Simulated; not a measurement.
Run report: C2H7GaN2, single-point calculation

- system: C2H7GaN2
- method: RKS wPBEh/cc-pVTZ-DK

Some settings of this run were made unusual or wrong on purpose. The geometry comes from this level: PBE0-D4/def2-TZVP.

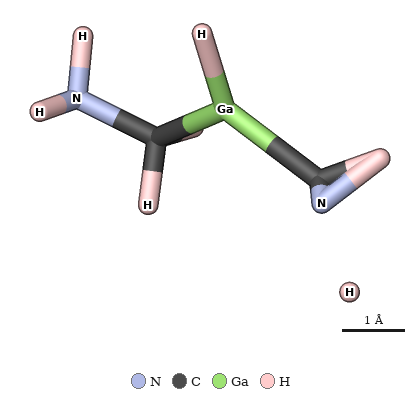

Figure 1. The input geometry (stick view, seen at a tilt). Sticks mark near contacts. Bond lengths as drawn: C–Ga 1.99 Å, C–H 1.09 to 1.10 Å, C–N 0.52 to 1.46 Å, Ga–H 1.58 Å and H–N 1.01 to 1.20 Å.

**Input file**
```yaml
crystal:
  periodic: [false, false, false]
  atoms:
    - {symbol: N, position_ang: [-0.419537, 1.919450, 1.595048]}
    - {symbol: C, position_ang: [-0.719537, 1.619450, 1.295048]}
    - {symbol: Ga, position_ang: [-0.475038, -0.256658, 0.670053]}
    - {symbol: C, position_ang: [0.255294, -0.602637, -1.148243]}
    - {symbol: N, position_ang: [0.746975, -1.943942, -1.464904]}
    - {symbol: H, position_ang: [0.168587, 3.308052, 1.434556]}
    - {symbol: H, position_ang: [-1.589050, 1.995493, 1.858401]}
    - {symbol: H, position_ang: [-0.764386, -1.448062, 1.669645]}
    - {symbol: H, position_ang: [1.059474, 0.121059, -1.315199]}
    - {symbol: H, position_ang: [-0.509716, -0.326275, -1.882681]}
    - {symbol: H, position_ang: [0.027836, -2.638510, -1.305673]}
    - {symbol: H, position_ang: [1.517582, -2.194433, -0.858320]}
basis:
  gaussian: {orbitals: cc-pVTZ-DK}
hamiltonian: {xc: {name: wPBEh}}
accuracy: high
```

Run on 4 threads of Arm Neoverse V2, 23 GiB of memory available, shared host.

Command:
```bash
dft run in.yaml --threads 4 --pin off --events-out ev --progress --plain --max-ram 10444MiB
```

**Log**
```
Functional definition: wPBEh
  name "wPBEh"
  cite "Heyd, Scuseria & Ernzerhof, J. Chem. Phys. 118, 8207 (2003) doi:10.1063/1.1564060"
  cite "Krukau, Vydrov, Izmaylov & Scuseria, J. Chem. Phys. 125, 224106 (2006) doi:10.1063/1.2404663"
  cite "Heyd & Scuseria, J. Chem. Phys. 120, 7274 (2004) doi:10.1063/1.1668634"
  cite "Ernzerhof & Perdew, J. Chem. Phys. 109, 3313 (1998) doi:10.1063/1.476928"
  cite "Perdew, Burke & Ernzerhof, Phys. Rev. Lett. 77, 3865 (1996) doi:10.1103/PhysRevLett.77.3865"
  parent pbe
  parameter a = 0.25
  parameter omega = 0.11/bohr
  exchange = wpbe_x - a*pbe_x_sr(omega) + a*exact_x_sr(omega)
  correlation = pbe_c
4593 factors; integrals over basis functions are off by at most 9.0e-9 eV
124 factors; integrals over basis functions are off by at most 1.5e-9 eV
mean field evaluation 1: about -57860.5870 eV, gradient 1.8e2 eV
mean field evaluation 2: about -57723.0764 eV, gradient 2.8e2 eV
mean field evaluation 4: about -57789.2371 eV, gradient 1.6e2 eV
mean field evaluation 8: about -57912.5025 eV, gradient 1.9e1 eV
mean field evaluation 16: about -57915.0678 eV, gradient 4.7e-1 eV
mean field evaluation 32: about -57915.0688 eV, gradient 8.1e-7 eV
mean field -57915.06883863 eV, -2128.3395235762 hartree, gradient 7.5e-8 eV, S^2 0.000000; 1 other end points of the search recorded, 0 dependent functions left out
reference -57915.06884313 eV, -2128.3395237414 hartree; 32, 32 occupied and 229, 229 virtual orbitals, 4593 factors
Total energy: -57915.06884313 eV, -2128.3395237414 hartree
Relativity: scalar
```

**What the run reported**

| quantity | value |
| --- | --- |
| outcome | converged |
| total energy | −57915.0688 eV |
| SCF solution under orbital rotations | stable |
| wall time | 25 s (CPU time 94 s) |
| peak memory | 2 GiB |

**What went wrong**

A setting was made wrong on purpose: two atoms are placed far too close. The program still converged, but the numbers can't be taken as results for the intended system.
